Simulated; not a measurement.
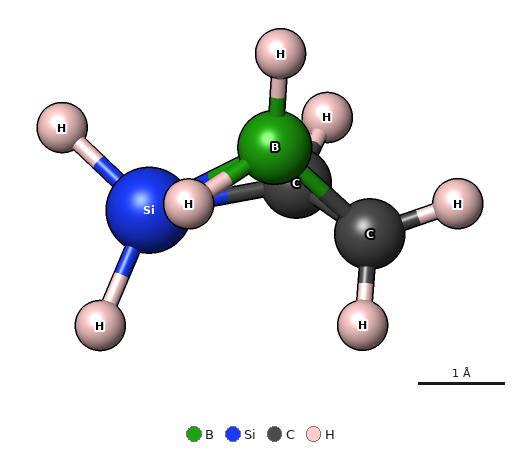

The starting structure (ball-and-stick view, seen at a tilt). Bond lengths as drawn: B–C 1.59 to 1.67 Å, B–H 1.19 to 1.28 Å, B–Si 2.09 Å, C–C 1.49 Å, C–H 1.08 to 1.09 Å, C–Si 1.77 Å and H–Si 1.48 Å.

# Run report: C2H7BSi, molecular dynamics (part 1 of 2)

System: C2H7BSi.
Method: RKS revPBE/6-31G*.

The geometry comes from this level: PBE0-D4/def2-TZVP.

**The input**
```yaml
crystal:
  periodic: [false, false, false]
  atoms:
    - {symbol: B, position_ang: [-0.323513, 0.816864, -0.352924]}
    - {symbol: Si, position_ang: [-0.436947, -0.524514, 1.246456]}
    - {symbol: C, position_ang: [-0.024697, -0.820391, -0.447447]}
    - {symbol: C, position_ang: [0.993214, 0.144738, -0.940027]}
    - {symbol: H, position_ang: [-1.222168, 1.403239, -0.865427]}
    - {symbol: H, position_ang: [-0.108752, 1.207296, 0.847366]}
    - {symbol: H, position_ang: [0.556377, -0.408714, 2.339250]}
    - {symbol: H, position_ang: [-1.787002, -0.872396, 1.737987]}
    - {symbol: H, position_ang: [-0.631390, -1.410716, -1.120031]}
    - {symbol: H, position_ang: [1.114963, 0.181993, -2.017832]}
    - {symbol: H, position_ang: [1.935515, 0.225601, -0.406772]}
basis:
  gaussian: {orbitals: "6-31G*"}
hamiltonian: {xc: {name: revPBE}}
md: {timestep: 0.5 fs, n_steps: 30, ensemble: nve, temperature: 1000, initial_velocities: maxwell_boltzmann, seed: 363}
```

Launch command:
```bash
dft run in.yaml --threads 2 --pin off --events-out ev --progress --plain --max-ram 4352MiB
```

**Log**
```
Functional definition: revPBE
  name "revPBE"
  cite "Zhang & Yang, Phys. Rev. Lett. 80, 890 (1998) doi:10.1103/PhysRevLett.80.890"
  cite "Perdew, Burke & Ernzerhof, Phys. Rev. Lett. 77, 3865 (1996) doi:10.1103/PhysRevLett.77.3865"
  parameter kappa = 1.245
  parameter beta = 0.06672455060314922
  exchange = pbe_x(kappa = kappa, mu = beta*pi^2/3)
  correlation = pbe_c(beta = beta)
989 factors; their error is unknown
mean field evaluation 1: about -10728.3031 eV, gradient 5.8e1 eV
mean field evaluation 2: about -10689.7040 eV, gradient 1.2e2 eV
mean field evaluation 4: about -10737.2556 eV, gradient 7.2e0 eV
mean field evaluation 8: about -10737.4469 eV, gradient 1.3e-1 eV
mean field evaluation 16: about -10737.3604 eV, gradient 3.7e-4 eV
mean field -10737.36038839 eV, -394.5907162292 hartree, gradient 1.8e-5 eV, S^2 0.000000; 0 other end points of the search recorded, 0 dependent functions left out
the calculation of the forces begins
reference -10737.36042709 eV, -394.5907176513 hartree; 19, 19 occupied and 59, 59 virtual orbitals, 989 factors
md step     0: t =     0.00 fs  T =  1000.0 K  F+E_penalty+E_count = -10737.36038839 eV  E_kin = 1.163340 eV  conserved = -10736.19704840 eV  (28 SCF iters)
these checks for a lower state are left out or cut short: starts, cluster_reference, orbital_swaps, neighbouring_geometries, increment
989 factors; their error is unknown
mean field -10737.32957645 eV, -394.5895839110 hartree, gradient 9.4e-6 eV, S^2 0.000000; 0 other end points of the search recorded, 0 dependent functions left out
the calculation of the forces begins
reference -10737.32961510 eV, -394.5895853317 hartree; 19, 19 occupied and 59, 59 virtual orbitals, 989 factors
md step     1: t =     0.50 fs  T =   974.2 K  F+E_penalty+E_count = -10737.32957645 eV  E_kin = 1.133297 eV  conserved = -10736.19627968 eV  (31 SCF iters)
[... from here on the SCF iterations and repeated set-up lines of each step are left out, up to the last step ...]
md step     2: t =     1.00 fs  T =   898.2 K  F+E_penalty+E_count = -10737.23964716 eV  E_kin = 1.044879 eV  conserved = -10736.19476804 eV  (32 SCF iters)
md step     3: t =     1.50 fs  T =   790.5 K  F+E_penalty+E_count = -10737.11268893 eV  E_kin = 0.919605 eV  conserved = -10736.19308402 eV  (31 SCF iters)
md step     4: t =     2.00 fs  T =   672.7 K  F+E_penalty+E_count = -10736.97423178 eV  E_kin = 0.782568 eV  conserved = -10736.19166347 eV  (32 SCF iters)
md step     5: t =     2.50 fs  T =   563.6 K  F+E_penalty+E_count = -10736.84635853 eV  E_kin = 0.655637 eV  conserved = -10736.19072146 eV  (30 SCF iters)
md step     6: t =     3.00 fs  T =   476.1 K  F+E_penalty+E_count = -10736.74410219 eV  E_kin = 0.553840 eV  conserved = -10736.19026205 eV  (30 SCF iters)
md step     7: t =     3.50 fs  T =   416.8 K  F+E_penalty+E_count = -10736.67504593 eV  E_kin = 0.484866 eV  conserved = -10736.19018024 eV  (31 SCF iters)
md step     8: t =     4.00 fs  T =   387.1 K  F+E_penalty+E_count = -10736.64068488 eV  E_kin = 0.450304 eV  conserved = -10736.19038042 eV  (29 SCF iters)
md step     9: t =     4.50 fs  T =   384.2 K  F+E_penalty+E_count = -10736.63783385 eV  E_kin = 0.447002 eV  conserved = -10736.19083144 eV  (30 SCF iters)
md step    10: t =     5.00 fs  T =   402.0 K  F+E_penalty+E_count = -10736.65924378 eV  E_kin = 0.467701 eV  conserved = -10736.19154240 eV  (30 SCF iters)
md step    11: t =     5.50 fs  T =   430.9 K  F+E_penalty+E_count = -10736.69373133 eV  E_kin = 0.501238 eV  conserved = -10736.19249322 eV  (30 SCF iters)
md step    12: t =     6.00 fs  T =   458.4 K  F+E_penalty+E_count = -10736.72683911 eV  E_kin = 0.533291 eV  conserved = -10736.19354806 eV  (30 SCF iters)
md step    13: t =     6.50 fs  T =   471.9 K  F+E_penalty+E_count = -10736.74330620 eV  E_kin = 0.548929 eV  conserved = -10736.19437673 eV  (30 SCF iters)
md step    14: t =     7.00 fs  T =   462.4 K  F+E_penalty+E_count = -10736.73235136 eV  E_kin = 0.537876 eV  conserved = -10736.19447552 eV  (30 SCF iters)
md step    15: t =     7.50 fs  T =   431.2 K  F+E_penalty+E_count = -10736.69508842 eV  E_kin = 0.501641 eV  conserved = -10736.19344694 eV  (30 SCF iters)
md step    16: t =     8.00 fs  T =   393.7 K  F+E_penalty+E_count = -10736.64959353 eV  E_kin = 0.458044 eV  conserved = -10736.19154999 eV  (32 SCF iters)
md step    17: t =     8.50 fs  T =   374.7 K  F+E_penalty+E_count = -10736.62585839 eV  E_kin = 0.435876 eV  conserved = -10736.18998270 eV  (30 SCF iters)
md step    18: t =     9.00 fs  T =   393.4 K  F+E_penalty+E_count = -10736.64773644 eV  E_kin = 0.457670 eV  conserved = -10736.19006693 eV  (29 SCF iters)
md step    19: t =     9.50 fs  T =   448.9 K  F+E_penalty+E_count = -10736.71410885 eV  E_kin = 0.522254 eV  conserved = -10736.19185492 eV  (32 SCF iters)
md step    20: t =    10.00 fs  T =   519.4 K  F+E_penalty+E_count = -10736.79825708 eV  E_kin = 0.604243 eV  conserved = -10736.19401446 eV  (30 SCF iters)
md step    21: t =    10.50 fs  T =   577.4 K  F+E_penalty+E_count = -10736.86690692 eV  E_kin = 0.671727 eV  conserved = -10736.19518024 eV  (32 SCF iters)
md step    22: t =    11.00 fs  T =   606.5 K  F+E_penalty+E_count = -10736.90052128 eV  E_kin = 0.705558 eV  conserved = -10736.19496297 eV  (32 SCF iters)
md step    23: t =    11.50 fs  T =   607.1 K  F+E_penalty+E_count = -10736.90007912 eV  E_kin = 0.706263 eV  conserved = -10736.19381625 eV  (31 SCF iters)
md step    24: t =    12.00 fs  T =   592.0 K  F+E_penalty+E_count = -10736.88112559 eV  E_kin = 0.688662 eV  conserved = -10736.19246317 eV  (32 SCF iters)
md step    25: t =    12.50 fs  T =   577.3 K  F+E_penalty+E_count = -10736.86312988 eV  E_kin = 0.671652 eV  conserved = -10736.19147824 eV  (31 SCF iters)
md step    26: t =    13.00 fs  T =   575.5 K  F+E_penalty+E_count = -10736.86065084 eV  E_kin = 0.669543 eV  conserved = -10736.19110744 eV  (32 SCF iters)
md step    27: t =    13.50 fs  T =   591.4 K  F+E_penalty+E_count = -10736.87930734 eV  E_kin = 0.688032 eV  conserved = -10736.19127489 eV  (32 SCF iters)
md step    28: t =    14.00 fs  T =   623.1 K  F+E_penalty+E_count = -10736.91660398 eV  E_kin = 0.724876 eV  conserved = -10736.19172798 eV  (31 SCF iters)
md step    29: t =    14.50 fs  T =   664.7 K  F+E_penalty+E_count = -10736.96552342 eV  E_kin = 0.773299 eV  conserved = -10736.19222458 eV  (33 SCF iters)
these checks for a lower state are left out or cut short: starts, cluster_reference, orbital_swaps, neighbouring_geometries, increment
989 factors; their error is unknown
mean field -10737.01813742 eV, -394.5781387380 hartree, gradient 1.1e-5 eV, S^2 0.000000; 0 other end points of the search recorded, 0 dependent functions left out
the calculation of the forces begins
reference -10737.01817696 eV, -394.5781401909 hartree; 19, 19 occupied and 59, 59 virtual orbitals, 989 factors
989 factors; their error is unknown
mean field evaluation 256: about -10736.8343 eV, gradient 9.1e0 eV
mean field -10737.01813742 eV, -394.5781387380 hartree, gradient 2.5e-5 eV, S^2 0.000000; 1 other end points of the search recorded, 0 dependent functions left out
the calculation of the forces begins
reference -10737.01817696 eV, -394.5781401909 hartree; 19, 19 occupied and 59, 59 virtual orbitals, 989 factors
md step    30: t =    15.00 fs  T =   709.6 K  F+E_penalty+E_count = -10737.01813742 eV  E_kin = 0.825489 eV  conserved = -10736.19264875 eV  (30 SCF iters)
```

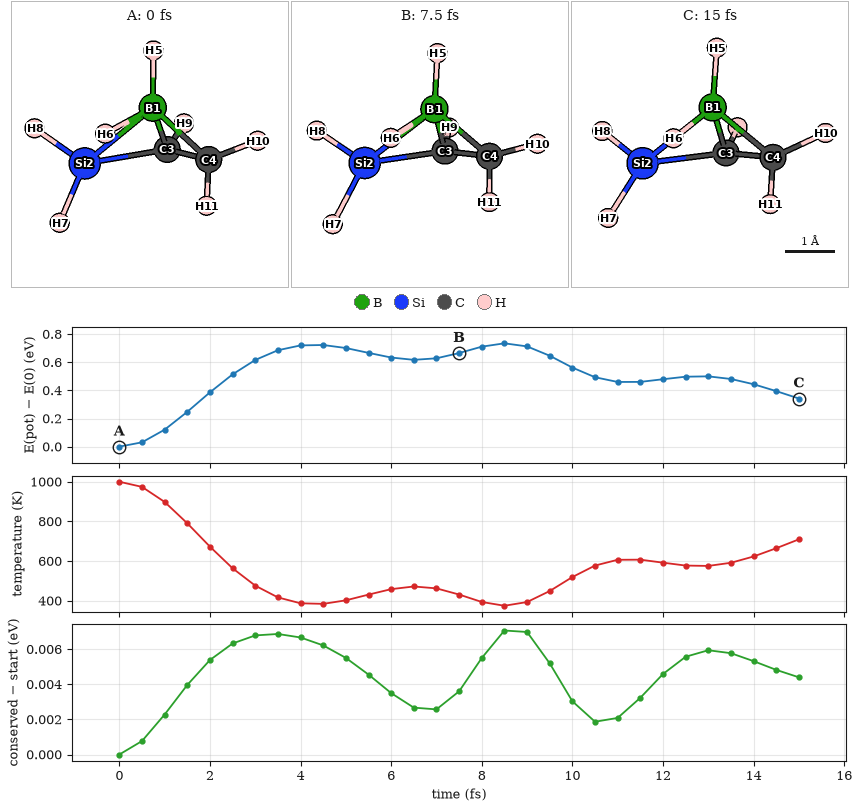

Frames of the molecular dynamics (ball-and-stick, seen at a tilt) above the curves, on which the letters mark them. The trajectory kept here has 31 frames over 15 fs. The temperature starts at 1000 K, ranges from 375 to 1000 K and averages 543 K over the second half. The potential energy ends 0.342 eV above its first value. The conserved quantity stays within 0.0071 eV. After an unweighted best fit of the last frame on the first, the root-mean-square displacement is 0.19 Å, and H8 has moved furthest (0.32 Å).

```
Total energy: -10737.01817696 eV, -394.5781401909 hartree
Atom 0 at    -0.297673     0.885984    -0.344775 Å, force    -0.265488     0.340205    -0.132914 eV/Å
Atom 1 at    -0.468559    -0.544854     1.277583 Å, force    -0.531896    -0.009686    -0.212053 eV/Å
Atom 2 at     0.020191    -0.842825    -0.396272 Å, force     1.016123     0.756067    -1.138976 eV/Å
Atom 3 at     1.001691     0.163882    -1.042408 Å, force    -0.526303    -1.157822    -1.148614 eV/Å
Atom 4 at    -1.188574     1.527302    -0.937814 Å, force     0.504004    -0.650889     0.612079 eV/Å
Atom 5 at     0.128113     1.336487     0.762979 Å, force    -0.149056     0.058988    -0.265941 eV/Å
Atom 6 at     0.342868    -0.424105     2.490871 Å, force     0.418050     0.258263     0.383250 eV/Å
Atom 7 at    -1.781571    -1.167639     1.574798 Å, force    -0.281006    -0.018681     0.185842 eV/Å
Atom 8 at    -0.654378    -1.490381    -0.979150 Å, force     0.181804     0.335874    -0.193943 eV/Å
Atom 9 at     1.006424     0.111727    -2.259519 Å, force     0.290265     0.223107     2.948073 eV/Å
Atom 10 at     1.972457     0.297588    -0.482125 Å, force    -0.656497    -0.135425    -1.036803 eV/Å
Dipole moment:     0.005444    -0.238714     0.207221 e Å
```

**Trajectory as extended XYZ (Å, eV, eV/Å), 31 frames, from step=0 to step=30**
```
11
Properties=species:S:1:pos:R:3:forces:R:3 step=0 time_fs=0.0 energy=-10737.36039 temperature=1000.0
B    -0.3235    0.8169   -0.3529   -0.1749   0.4474   0.1320
Si   -0.4369   -0.5245    1.2465   -0.2029  -0.1447   0.5307
C    -0.0247   -0.8204   -0.4474    0.1074  -0.4723  -0.2830
C     0.9932    0.1447   -0.9400    0.2890   0.0684  -0.1415
H    -1.2222    1.4032   -0.8654   -0.2332   0.1155  -0.1043
H    -0.1088    1.2073    0.8474    0.0890   0.2181   0.0148
H     0.5564   -0.4087    2.3392    0.1860   0.0358   0.2386
H    -1.7870   -0.8724    1.7380   -0.2791  -0.0913   0.1203
H    -0.6314   -1.4107   -1.1200   -0.2284  -0.2413  -0.2637
H     1.1150    0.1820   -2.0178    0.0759   0.0109  -0.4119
H     1.9355    0.2256   -0.4068    0.3714   0.0536   0.1681
11
Properties=species:S:1:pos:R:3:forces:R:3 step=1 time_fs=0.5 energy=-10737.32958 temperature=974.2
B    -0.3172    0.8134   -0.3534   -0.6468   0.7320  -0.1010
Si   -0.4382   -0.5254    1.2444    0.0713  -0.0875   0.9955
C    -0.0237   -0.8171   -0.4427    0.3452  -0.4224  -0.0765
C     0.9863    0.1480   -0.9394    1.0343   0.0141  -1.0890
H    -1.2172    1.4137   -0.8716   -0.0676  -0.0230   0.0030
H    -0.1009    1.2015    0.8286    0.1371   0.3337   0.2878
H     0.5635   -0.4136    2.3609   -0.0806   0.0364  -0.0638
H    -1.7856   -0.8857    1.7347   -0.2877  -0.0759   0.1057
H    -0.6349   -1.4124   -1.0837   -0.4758  -0.5158  -0.6706
H     1.1291    0.1789   -2.0458   -0.1359  -0.0156   0.5512
H     1.9414    0.2285   -0.4106    0.1065   0.0240   0.0577
11
Properties=species:S:1:pos:R:3:forces:R:3 step=2 time_fs=1.0 energy=-10737.23965 temperature=898.2
B    -0.3111    0.8100   -0.3540   -1.1178   1.0149  -0.3280
Si   -0.4395   -0.5264    1.2425    0.2994  -0.0348   1.4383
C    -0.0227   -0.8138   -0.4381    0.5540  -0.4034   0.0646
C     0.9797    0.1513   -0.9389    1.7698  -0.0680  -1.8468
H    -1.2124    1.4241   -0.8778    0.0855  -0.1570   0.1048
H    -0.0927    1.1966    0.8105    0.1865   0.4508   0.5654
H     0.5704   -0.4184    2.3823   -0.3156   0.0408  -0.3369
H    -1.7849   -0.8991    1.7316   -0.2816  -0.0577   0.0863
H    -0.6396   -1.4154   -1.0489   -0.6880  -0.7556  -1.0115
H     1.1429    0.1759   -2.0725   -0.3372  -0.0255   1.3139
H     1.9476    0.2314   -0.4143   -0.1550  -0.0043  -0.0501
11
Properties=species:S:1:pos:R:3:forces:R:3 step=3 time_fs=1.5 energy=-10737.11269 temperature=790.5
B    -0.3052    0.8069   -0.3546   -1.5695   1.2889  -0.5308
Si   -0.4407   -0.5273    1.2407    0.4771   0.0135   1.8512
C    -0.0215   -0.8107   -0.4334    0.6912  -0.4545   0.1045
C     0.9734    0.1545   -0.9389    2.4582  -0.1736  -2.4225
H    -1.2074    1.4341   -0.8838    0.2164  -0.2790   0.1954
H    -0.0840    1.1927    0.7938    0.2339   0.5623   0.8313
H     0.5765   -0.4231    2.4029   -0.5143   0.0483  -0.5736
H    -1.7848   -0.9127    1.7288   -0.2616  -0.0367   0.0624
H    -0.6460   -1.4201   -1.0165   -0.8215  -0.9167  -1.2491
H     1.1560    0.1727   -2.0960   -0.5175  -0.0232   1.8751
H     1.9534    0.2343   -0.4182   -0.3924  -0.0293  -0.1439
11
Properties=species:S:1:pos:R:3:forces:R:3 step=4 time_fs=2.0 energy=-10736.97423 temperature=672.7
B    -0.2997    0.8041   -0.3553   -1.9845   1.5496  -0.6902
Si   -0.4419   -0.5282    1.2391    0.6051   0.0582   2.2294
C    -0.0202   -0.8076   -0.4286    0.7230  -0.6055   0.0248
C     0.9676    0.1578   -0.9393    3.0723  -0.2970  -2.8441
H    -1.2019    1.4435   -0.8893    0.3187  -0.3835   0.2706
H    -0.0748    1.1902    0.7791    0.2751   0.6598   1.0660
H     0.5815   -0.4277    2.4222   -0.6758   0.0578  -0.7712
H    -1.7854   -0.9264    1.7261   -0.2292  -0.0130   0.0350
H    -0.6543   -1.4271   -0.9872   -0.8421  -0.9639  -1.3628
H     1.1677    0.1695   -2.1151   -0.6722  -0.0128   2.2583
H     1.9582    0.2372   -0.4223   -0.5904  -0.0495  -0.2156
11
Properties=species:S:1:pos:R:3:forces:R:3 step=5 time_fs=2.5 energy=-10736.84636 temperature=563.6
B    -0.2946    0.8017   -0.3562   -2.3469   1.7943  -0.7885
Si   -0.4430   -0.5291    1.2376    0.6872   0.0998   2.5704
C    -0.0187   -0.8047   -0.4239    0.6373  -0.8649  -0.1682
C     0.9624    0.1609   -0.9403    3.5922  -0.4328  -3.1409
H    -1.1956    1.4519   -0.8941    0.3890  -0.4666   0.3281
H    -0.0650    1.1893    0.7669    0.3052   0.7340   1.2494
H     0.5848   -0.4321    2.4396   -0.8017   0.0683  -0.9299
H    -1.7865   -0.9401    1.7234   -0.1866   0.0128   0.0048
H    -0.6646   -1.4364   -0.9611   -0.7371  -0.8832  -1.3567
H     1.1779    0.1663   -2.1287   -0.7999   0.0023   2.4918
H     1.9616    0.2399   -0.4270   -0.7386  -0.0640  -0.2604
11
Properties=species:S:1:pos:R:3:forces:R:3 step=6 time_fs=3.0 energy=-10736.74410 temperature=476.1
B    -0.2900    0.7996   -0.3573   -2.6425   2.0203  -0.8117
Si   -0.4441   -0.5301    1.2364    0.7288   0.1390   2.8721
C    -0.0172   -0.8019   -0.4192    0.4489  -1.2141  -0.4460
C     0.9579    0.1640   -0.9419    4.0026  -0.5756  -3.3332
H    -1.1883    1.4592   -0.8982    0.4253  -0.5258   0.3665
H    -0.0544    1.1901    0.7577    0.3197   0.7768   1.3639
H     0.5861   -0.4364    2.4548   -0.8946   0.0788  -1.0513
H    -1.7881   -0.9538    1.7208   -0.1363   0.0404  -0.0267
H    -0.6767   -1.4477   -0.9382   -0.5204  -0.6870  -1.2569
H     1.1862    0.1631   -2.1364   -0.9010   0.0198   2.5987
H     1.9633    0.2425   -0.4323   -0.8304  -0.0727  -0.2755
11
Properties=species:S:1:pos:R:3:forces:R:3 step=7 time_fs=3.5 energy=-10736.67505 temperature=416.8
B    -0.2861    0.7980   -0.3585   -2.8587   2.2241  -0.7527
Si   -0.4451   -0.5310    1.2354    0.7360   0.1760   3.1325
C    -0.0155   -0.7994   -0.4146    0.1935  -1.6134  -0.7684
C     0.9542    0.1669   -0.9442    4.2907  -0.7208  -3.4300
H    -1.1801    1.4653   -0.9013    0.4272  -0.5593   0.3851
H    -0.0430    1.1927    0.7518    0.3149   0.7821   1.3983
H     0.5854   -0.4405    2.4675   -0.9573   0.0887  -1.1378
H    -1.7899   -0.9674    1.7182   -0.0814   0.0690  -0.0585
H    -0.6900   -1.4607   -0.9183   -0.2270  -0.4086  -1.1008
H     1.1923    0.1599   -2.1379   -0.9753   0.0378   2.5923
H     1.9630    0.2449   -0.4383   -0.8625  -0.0755  -0.2600
11
Properties=species:S:1:pos:R:3:forces:R:3 step=8 time_fs=4.0 energy=-10736.64069 temperature=387.1
B    -0.2827    0.7968   -0.3600   -2.9861   2.3994  -0.6133
Si   -0.4460   -0.5319    1.2346    0.7147   0.2110   3.3496
C    -0.0138   -0.7972   -0.4102   -0.0850  -2.0151  -1.0967
C     0.9514    0.1698   -0.9471    4.4451  -0.8641  -3.4277
H    -1.1708    1.4700   -0.9036    0.3947  -0.5660   0.3837
H    -0.0309    1.1973    0.7492    0.2886   0.7476   1.3504
H     0.5823   -0.4444    2.4775   -0.9924   0.0976  -1.1915
H    -1.7920   -0.9808    1.7154   -0.0247   0.0980  -0.0891
H    -0.7039   -1.4747   -0.9011    0.0998  -0.0905  -0.9258
H     1.1961    0.1568   -2.1331   -1.0212   0.0547   2.4744
H     1.9606    0.2472   -0.4449   -0.8334  -0.0727  -0.2140
11
Properties=species:S:1:pos:R:3:forces:R:3 step=9 time_fs=4.5 energy=-10736.63783 temperature=384.2
B    -0.2801    0.7963   -0.3615   -3.0187   2.5381  -0.4038
Si   -0.4469   -0.5327    1.2342    0.6702   0.2441   3.5210
C    -0.0121   -0.7954   -0.4059   -0.3467  -2.3756  -1.4011
C     0.9495    0.1724   -0.9508    4.4552  -1.0015  -3.3105
H    -1.1606    1.4734   -0.9049    0.3281  -0.5451   0.3622
H    -0.0181    1.2036    0.7499    0.2412   0.6755   1.2274
H     0.5769   -0.4480    2.4846   -1.0018   0.1054  -1.2141
H    -1.7942   -0.9940    1.7123    0.0308   0.1266  -0.1173
H    -0.7175   -1.4890   -0.8861    0.4202   0.2278  -0.7603
H     1.1974    0.1539   -2.1224   -1.0351   0.0690   2.2351
H     1.9562    0.2492   -0.4520   -0.7435  -0.0645  -0.1385
```

Timing: the run behind this (11 atoms in its input) took 49 s of wall time on 2 threads of Arm Neoverse V1. The host was shared, so the time is rough. The program was a development build.
